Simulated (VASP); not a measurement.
# GaN with r2SCAN: from relaxation to properties

What structure and properties does r2SCAN give GaN, and how near are they to the measured ones? The steps: relaxing cell and atoms (r2SCAN), second relaxation, single point with fields (r2SCAN), bands along the symmetry lines (r2SCAN), total and projected DOS (r2SCAN), zone-centre phonons (r2SCAN), optical spectrum (r2SCAN), band structure (r2SCAN + SOC), bands along the symmetry lines (HSE06) and bands along the symmetry lines (TB-mBJ). The start is a cell from a database of measured crystal structures.

Program: VASP 6.6.1. Level of theory: r2SCAN; plane waves and PAW (Ga_d, N), in the first sound run; inputs show where later runs differ. Results are calculated unless marked as measured.

**Measured values to reproduce.**

For GaN, wurtzite (bulk w-GaN, literature), “Vacancy defect in bulk and at (10overline10) surface of GaN: A combined first-principles theoretical and experimental analysis” (2017, arxiv:1710.05670) quotes earlier work: lattice constant a (a, Expt. column of Table I) 3.189 Å; lattice constant c (c, Expt. column of Table I) 5.186 Å.

For GaN, wurtzite (bulk crystal), “Studying electronic properties in GaN without electrical contacts using γ-γ vs e−-γ Perturbed Angular Correlations” (2019, pmc:6823545) quotes earlier work: band gap (direct gap at Gamma, earlier experiment) 3.503 ± 0.005 eV [Cited literature value; temperature and sample not stated].

For GaN, wurtzite ((0001) GaN substrate, no acoustic wave, 300 K), “Optical phonon modulation in semiconductors by surface acoustic waves” (2016, arxiv:1601.01883) gives, by Raman backscattering, 473 nm excitation: Raman mode (E2(high)) 570 cm⁻¹.

The database entry behind the starting cell differs from later determinations by our own check (about 0.3 % short, ideal inner coordinate), so it need not match the best structure at ambient conditions.

## (1) Set-up

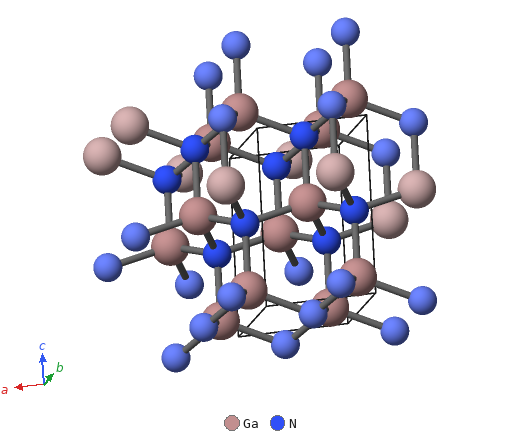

The cell as given, from a free direction (gallium pink, nitrogen blue). 2×2×1 cells are drawn. Some periodic images of atoms are drawn too.

## (2) Relaxing cell and atoms (r2SCAN)

Properties are meant for the cell that this level of theory prefers, so cell and atoms are relaxed first (ISIF = 3) until forces and stress are small; EDIFFG sets the threshold. r2SCAN adds the kinetic-energy density, costs more than a GGA and is run with LASPH.

Input file INCAR:

```
SYSTEM = GaN
PREC = Accurate
ENCUT = 520
EDIFF = 1E-06
NELM = 100
ISMEAR = 0
SIGMA = 0.05
LREAL = .FALSE.
ALGO = Normal
METAGGA = R2SCAN
LASPH = .TRUE.
NBANDS = 24
LORBIT = 11
LWAVE = .FALSE.
LCHARG = .FALSE.
KPAR = 4
IBRION = 2
NSW = 60
ISIF = 3
EDIFFG = -0.01
```

Input file POSCAR:

```
GaN
1.0
    3.1800000000      0.0000000000      0.0000000000
   -1.5900000000      2.7539607840      0.0000000000
    0.0000000000      0.0000000000      5.1660000000
Ga N
2 2
Direct
    0.3333333333      0.6666666667      0.0000000000
    0.6666666667      0.3333333333      0.5000000000
    0.3333333333      0.6666666667      0.3750000000
    0.6666666667      0.3333333333      0.8750000000
```

Input file KPOINTS:

```
Automatic mesh
0
Gamma
7 7 4
0 0 0
```

The projector-augmented-wave data sets are Ga_d and N (PBE family, release 64).

Run with:

```sh
> mpirun -np 4 vasp_std
```

Output:

```text
[banner, memory and clock lines left out]
running    4 mpi-ranks, on    1 nodes
 distrk:  each k-point on    1 cores,    4 groups
 distr:  one band on    1 cores,    1 groups

 POSCAR found type information on POSCAR GaN
 POSCAR found :  2 types and       4 ions
|                                                                             |
|               ----> ADVICE to this user running VASP <----                  |
|                                                                             |
|     You enforced a specific xc type in the INCAR file but a different       |
|     [... a line on the potential file left out ...]
|     I HOPE YOU KNOW WHAT YOU ARE DOING!                                     |
|                                                                             |

 LDA part: xc-table for (None), standard interpolation
 POSCAR, INCAR and KPOINTS ok, starting setup
 FFT: planning ... GRIDC
 FFT: planning ... GRID_SOFT
 FFT: planning ... GRID
 WAVECAR not read
 entering main loop
       N       E                     dE             d eps       ncg     rms          rms(c)
DAV:   1     0.251300275220E+03    0.25130E+03   -0.18848E+04  1272   0.290E+03
DAV:   2    -0.214013144079E+02   -0.27270E+03   -0.26065E+03  1296   0.531E+02
DAV:   3    -0.527309656790E+02   -0.31330E+02   -0.31110E+02  1336   0.145E+02
DAV:   4    -0.536567876985E+02   -0.92582E+00   -0.92475E+00  1584   0.280E+01
DAV:   5    -0.536713697946E+02   -0.14582E-01   -0.14580E-01  1344   0.313E+00    0.102E+01
DAV:   6    -0.435762809433E+02    0.10095E+02   -0.89407E+00  1952   0.549E+01    0.311E+00
DAV:   7    -0.437955486362E+02   -0.21927E+00   -0.20547E+00  1280   0.109E+01    0.266E+00
DAV:   8    -0.438184816869E+02   -0.22933E-01   -0.11045E-01  1640   0.716E+00    0.703E-01
DAV:   9    -0.438150739915E+02    0.34077E-02   -0.46194E-02  1872   0.318E+00    0.162E-01
DAV:  10    -0.438153117487E+02   -0.23776E-03   -0.48310E-03  1776   0.791E-01    0.665E-02
DAV:  11    -0.438154511016E+02   -0.13935E-03   -0.40158E-04  1240   0.177E-01    0.254E-02
DAV:  12    -0.438154632662E+02   -0.12165E-04   -0.24464E-05  1640   0.857E-02    0.136E-02
DAV:  13    -0.438154607210E+02    0.25452E-05   -0.45685E-06  1408   0.353E-02    0.768E-03
DAV:  14    -0.438154601338E+02    0.58724E-06   -0.32971E-06  1232   0.152E-02
   1 F= -.43815460E+02 E0= -.43815460E+02  d E =-.438155E+02
 curvature:   0.00 expect dE= 0.000E+00 dE for cont linesearch  0.000E+00
 trial: gam= 0.00000 g(F)=  0.361E-02 g(S)=  0.169E-01 ort = 0.000E+00 (trialstep = 0.100E+01)
 search vector abs. value=  0.205E-01
 bond charge predicted
       N       E                     dE             d eps       ncg     rms          rms(c)
DAV:   1    -0.439500292036E+02   -0.13457E+00   -0.29528E+00  1560   0.327E+01    0.236E+00
DAV:   2    -0.438497545393E+02    0.10027E+00   -0.35277E-01  1544   0.121E+01    0.115E+00
DAV:   3    -0.438159841055E+02    0.33770E-01   -0.59503E-02  1648   0.615E+00    0.214E-01
DAV:   4    -0.438148614618E+02    0.11226E-02   -0.22366E-02  1272   0.137E+00    0.182E-01
DAV:   5    -0.438149215792E+02   -0.60117E-04   -0.97841E-04  1608   0.301E-01    0.161E-01
DAV:   6    -0.438149059805E+02    0.15599E-04   -0.24049E-04  1360   0.360E-01    0.103E-01
DAV:   7    -0.438148707097E+02    0.35271E-04   -0.51362E-05  1536   0.202E-01    0.495E-02
DAV:   8    -0.438148673513E+02    0.33585E-05   -0.14006E-05  1832   0.578E-02    0.618E-03
DAV:   9    -0.438148699515E+02   -0.26002E-05   -0.16346E-06   872   0.119E-02    0.507E-03
DAV:  10    -0.438148720756E+02   -0.21242E-05   -0.18730E-07   632   0.609E-03    0.105E-03
DAV:  11    -0.438148726319E+02   -0.55622E-06   -0.10117E-07   624   0.422E-03
   2 F= -.43814873E+02 E0= -.43814873E+02  d E =0.587502E-03
[...]
3 F= -.43820150E+02 E0= -.43820150E+02  d E =-.469026E-02
[...]
4 F= -.43820147E+02 E0= -.43820147E+02  d E =-.468736E-02
[...]
5 F= -.43820203E+02 E0= -.43820203E+02  d E =-.553856E-04
 trial-energy change:   -0.000055  1 .order   -0.000044   -0.000088   -0.000001
 step:   0.9022(harm=  0.9064)  dis= 0.00091  next Energy=   -43.820203 (dE=-0.554E-04)
 bond charge predicted
       N       E                     dE             d eps       ncg     rms          rms(c)
DAV:   1    -0.438202028005E+02    0.70630E-06   -0.92244E-07   728   0.106E-02    0.158E-03
DAV:   2    -0.438202026072E+02    0.19330E-06   -0.13505E-07   632   0.542E-03
   6 F= -.43820203E+02 E0= -.43820203E+02  d E =-.551159E-04
 curvature:  -0.37 expect dE=-0.150E-04 dE for cont linesearch -0.179E-06
 trial: gam= 0.35051 g(F)=  0.277E-07 g(S)=  0.402E-04 ort = 0.690E-05 (trialstep = 0.898E+00)
 search vector abs. value=  0.573E-04
 reached required accuracy - stopping structural energy minimisation
```

Wall time 80 s (4 MPI ranks of Intel Xeon 6975P-C (Granite Rapids), shared host); peak memory 0.69 GiB; 4.7 min of CPU time.

Lines that name or quote the potential files are left out of all logs, and their timing lines are given in words.

Parts of OUTCAR (step 2):

```text
ion  position               nearest neighbor table
   1  0.333  0.667  0.000-   3 1.94   4 1.95   4 1.95   4 1.95
   2  0.667  0.333  0.500-   4 1.94   3 1.95   3 1.95   3 1.95
   3  0.333  0.667  0.375-   1 1.94   2 1.95   2 1.95   2 1.95
   4  0.667  0.333  0.875-   2 1.94   1 1.95   1 1.95   1 1.95

  LATTYP: Found a hexagonal cell.
 ALAT       =     3.1800000000
 C/A-ratio  =     1.6245283019

 Subroutine GETGRP returns: Found 12 space group operations
 (whereof  6 operations were pure point group operations)

The static configuration has the point symmetry C_3v.
 The point group associated with its full space group is C_6v.

 Found     24 irreducible k-points:

   k-points           NKPTS =     24   k-points in BZ     NKDIM =     24   number of bands    NBANDS=     24

   dimension x,y,z NGX =    24 NGY =   24 NGZ =   40
   dimension x,y,z NGXF=    48 NGYF=   48 NGZF=   80

   ENCUT  =  520.0 eV  38.22 Ry    6.18 a.u.   5.91  5.91  9.61*2*pi/ulx,y,z

   NELECT =      36.0000    total number of electrons

 k-points in reciprocal lattice and weights: Automatic mesh
   0.00000000  0.00000000  0.00000000       0.005
   0.14285714  0.00000000  0.00000000       0.031
   0.28571429 -0.00000000  0.00000000       0.031
   0.42857143  0.00000000  0.00000000       0.031
   0.14285714  0.14285714  0.00000000       0.031
   0.28571429  0.14285714  0.00000000       0.061
   0.42857143  0.14285714  0.00000000       0.031
   0.28571429  0.28571429  0.00000000       0.031
   0.00000000  0.00000000  0.25000000       0.010
[...]
0.42857143  0.14285714  0.50000000       0.031
   0.28571429  0.28571429  0.50000000       0.031

 average (electrostatic) potential at core
       1 -68.2906       2 -68.2906       3 -64.9491       4 -64.9491

 E-fermi :   5.3316

 k-point     1 :       0.0000    0.0000    0.0000
  band No.  band energies     occupation
    ...
     14       3.9868      2.00000
     15       3.9868      2.00000
     16       5.0070      2.00000
     17       5.0469      2.00000
     18       5.0469      2.00000
     19       7.3517      0.00000
     20       9.8289      0.00000
     21      14.9703      0.00000
     22      15.6070      0.00000
     23      15.6070      0.00000
    ...

 k-point     2 :       0.1429    0.0000    0.0000
  band No.  band energies     occupation
    ...
     14       2.6597      2.00000
     15       3.5853      2.00000
     16       3.6431      2.00000
     17       4.7967      2.00000
     18       4.8623      2.00000
     19       8.6157      0.00000
     20      10.8995      0.00000
     21      14.1059      0.00000
     22      14.7644      0.00000
     23      16.0989      0.00000
    ...

 k-point     3 :       0.2857   -0.0000    0.0000
  band No.  band energies     occupation
    ...
     14       0.5039      2.00000
     15       1.6453      2.00000
     16       2.8268      2.00000
     17       4.1048      2.00000
     18       4.4210      2.00000
     19      10.1038      0.00000
     20      11.4811      0.00000
     21      12.6757      0.00000
     22      14.1572      0.00000
     23      16.0012      0.00000
    ...

  Total        0.0373590      0.0373590     -0.0233179      0.0000000      0.0000000      0.0000000
  in kB        1.3090917      1.3090917     -0.8170800      0.0000000      0.0000000      0.0000000
  external PRESSURE =       0.6003678 kB  Pullay stress =       0.0000000 kB

  energy-cutoff  :      520.00
  volume of cell :       45.72
      direct lattice vectors                 reciprocal lattice vectors
     3.188184486  0.000000000  0.000000000     0.313658135  0.181090609  0.000000000
    -1.594092243  2.761048756 -0.000000000     0.000000000  0.362181217  0.000000000
    -0.000000000  0.000000000  5.194192238    -0.000000000  0.000000000  0.192522717

 POSITION                                       TOTAL-FORCE (eV/Angst)
 -----------------------------------------------------------------------------------
     -0.00000      1.84070      5.19002         0.000000     -0.000000     -0.000379
      1.59409      0.92035      2.59293        -0.000000      0.000000     -0.000379
     -0.00000      1.84070      1.95199         0.000000      0.000000      0.000379
      1.59409      0.92035      4.54909         0.000000      0.000000      0.000379
 -----------------------------------------------------------------------------------
    total drift:                                0.000002      0.000004      0.036672

  FREE ENERGIE OF THE ION-ELECTRON SYSTEM (eV)
  ---------------------------------------------------
  free  energy   TOTEN  =       -43.8202026072 eV

  energy  without entropy=      -43.8202026072  energy(sigma->0) =      -43.82020261

 reached required accuracy - stopping structural energy minimisation

 total charge
# of ion       s       p       d       tot
------------------------------------------
    1        0.754   0.875  10.191  11.820
    2        0.754   0.875  10.191  11.820
    3        1.232   2.544   0.000   3.776
    4        1.232   2.544   0.000   3.776
--------------------------------------------------
tot          3.971   6.840  20.381  31.192

[... 3 further parts left out ...]
```

CONTCAR:

```
GaN
   1.00000000000000
     3.1881844855000070    0.0000000000000000    0.0000000000000000
    -1.5940922427500035    2.7610487563596449   -0.0000000000000000
    -0.0000000000000000    0.0000000000000000    5.1941922383137458
  Ga              N
     2     2
Direct
     0.3333333332999970    0.6666666667000030    0.9991975712505734
     0.6666666667000030    0.3333333332999970    0.4991975712505734
     0.3333333332999970    0.6666666667000030    0.3758024287494266
     0.6666666667000030    0.3333333332999970    0.8758024287494266
```

The gap is read on the k-mesh alone, so it is an upper bound where the band edges lie off the mesh. The PAW data sets were made with PBE, which is usual practice but a small mismatch for other functionals. The run keeps the 12 symmetry operations of its start, so it cannot find a distortion of lower symmetry.

Step by step:

```tsv
step	energy less that of the first step (eV)	largest force (eV/Å)	pressure (GPa)	volume (Å³)
1	0.0000	0.1369	2.24	45.24
2	0.0006	0.0848	-2.28	46.28
3	-0.0047	0.0218	-0.02	45.73
4	-0.0047	0.0192	-0.08	45.74
5	-0.0047	0.0012	0.13	45.72
6	-0.0047	0.0004	0.06	45.72
```

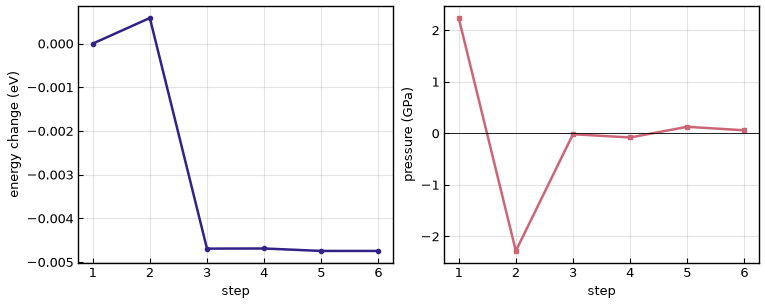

Energy and pressure along the relaxation.

```tsv
conventional cell, symmetrised	before	after	change
a (Å)	3.180	3.188	+0.3 %
b (Å)	3.180	3.188	+0.3 %
c (Å)	5.166	5.194	+0.5 %
volume (Å³/atom)	11.31	11.43	+1.1 %
```

The relaxed structure:

```xyz
4
Lattice="3.1882 0.0000 0.0000 -1.5941 2.7610 0.0000 0.0000 0.0000 5.1942" Properties=species:S:1:pos:R:3 pbc="T T T"
Ga    0.0000    1.8407   -0.0042
Ga    1.5941    0.9203    2.5929
N     0.0000    1.8407    1.9520
N     1.5941    0.9203    4.5491
```

A gap read on the k-mesh alone can miss the band edges.

Numbers from this step:

* electrons: 36
* bands: 24
* irreducible k-points: 24
* symmetry operations: 12
* free energy (TOTEN): -43.82 eV
* Fermi energy: 5.332 eV
* pressure: 0.06004 GPa
* metallic: no
* valence top at k: 0, 0, 0
* conduction bottom at k: 0, 0, 0
* least direct gap at k: 0, 0, 0
* SCF cycles over all ionic steps: 43
* gap on the k-mesh: 2.305 eV
* least direct gap on the k-mesh: 2.305 eV

It ends with forces under 0.001 eV/Å and a pressure of 0.06 GPa. The volume lies +1.1 % from that of the database's start.

[end of part 1 of 6]

[Lines on the potential files, build, host, timing and source positions are cut from VASP's logs without a mark.]

[Logs are printed without paths, hosts, clocks, repeated set-up lines and the standing remarks that a program may print on its own settings, such as how far it seeks lower states.]

[Hosts, paths, dates, database ids (printed as entryN), source tags and the programs' standing remarks are cut or masked in the printed files.]

[A measured line is paired with the nearest computed mode of its activity, which favours agreement.]

[In band tables of VASP the shares of atoms and orbitals are scaled to a sum of 1 inside the atoms' spheres.]
